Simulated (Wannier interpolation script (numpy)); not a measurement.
# The intrinsic anomalous Hall effect of FeCo

FeCo in the cubic space group Pm3̄m, with a = 2.857 Å. The ferromagnetic state has a spin moment of 4.60 μB a primitive cell. The run is a PBEsol calculation with spin–orbit coupling in the unnamed code; Wannier functions (5 × 5 × 5 k-points) carry it to the 90 × 90 × 90 points of the sum, with Fermi occupations at 300 K. Moments lie along a cube edge. The conductivity is counted along the magnetisation, which points against the majority spins.

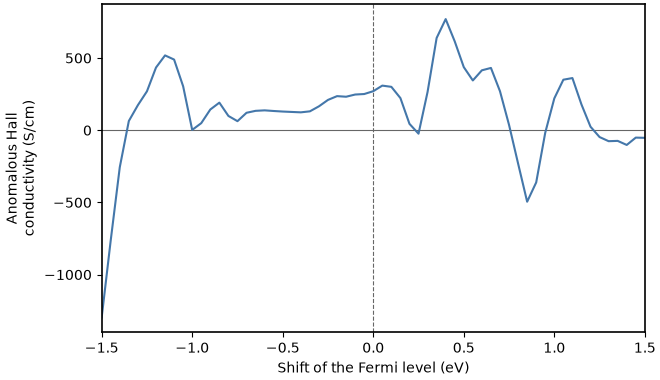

At the Fermi level the anomalous Hall conductivity is 270 S/cm. Within 0.1 eV to either side it lies between 247 and 309 S/cm. The curve lies farthest from zero at −1.50 eV, the edge of the range, with −1300 S/cm. Other potentials or Wannier functions can move such values by a tenth or more. Small kinks in the curve can come from the finite mesh. The shift moves the filling alone; the bands stay those of the pure crystal. Impurity scattering (skew scattering, side jump) isn't included.

Cost of the run (Wannier interpolation script, sums over meshes up to 90×90×90, PBEsol, spin-orbit, FeCo, 2 atoms, k-mesh 5×5×5, cutoff 1040 eV): 4.6 min of wall time on 4 threads of Arm Neoverse N1, shared host. The earlier runs whose files it reads are not counted.
